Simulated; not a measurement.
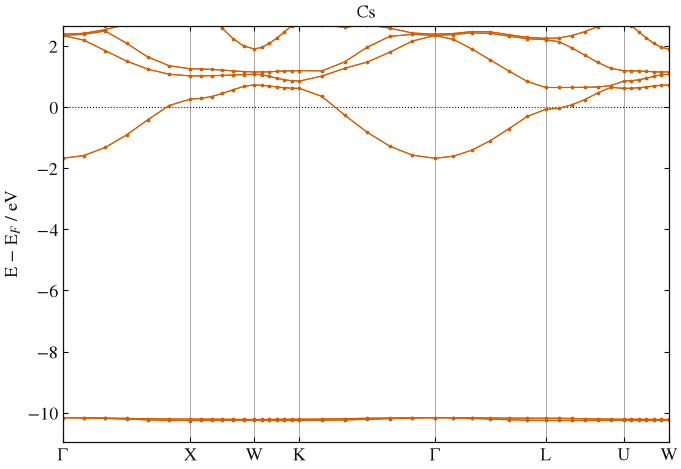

Band structure. Energies are counted from the Fermi level. The path runs straight from each named point to the next. The path has few k points, so lines between them are rough.

**What lattice type does the k path imply?**

A face-centred cubic lattice: the path Γ–X–W–K–Γ–L–U–W runs through the special points of its Brillouin zone.

Structure: fcc Cs, space group Fm-3m (No. 225), 1 atom in the primitive cell; cubic a = 7.897 Å.

Level of theory: PBEsol, all-electron LAPW, relativistic spinors, spin-orbit coupling, no magnetisation, 4×4×4 k mesh, Fermi-Dirac smearing of 0.05 eV.

**Does this material conduct, going by its bands?**

A metal: bands cross the Fermi level along this path.

**Which levels at W lie nearest to the Fermi level?**

At W the nearest levels lie 10.22 eV below and 0.72 eV above the Fermi level.

The k mesh is thin for a metal, so its Fermi level is uncertain. This isn't the form of Cs at room conditions, which is bcc. Bands are joined in order of energy, so crossings between the computed points show as kinks or gaps.

The PBEsol band structure with spin-orbit coupling behind this took 7.5 s on one thread of Arm Neoverse V2, with a peak memory of 0.27 GiB. Launch command: `dft run input.yaml --threads 1 --pin off --max-ram 3072MiB --backend cpu --events-out ev --progress --plain --runs-dir out`. The host was shared, and the program was a development build.
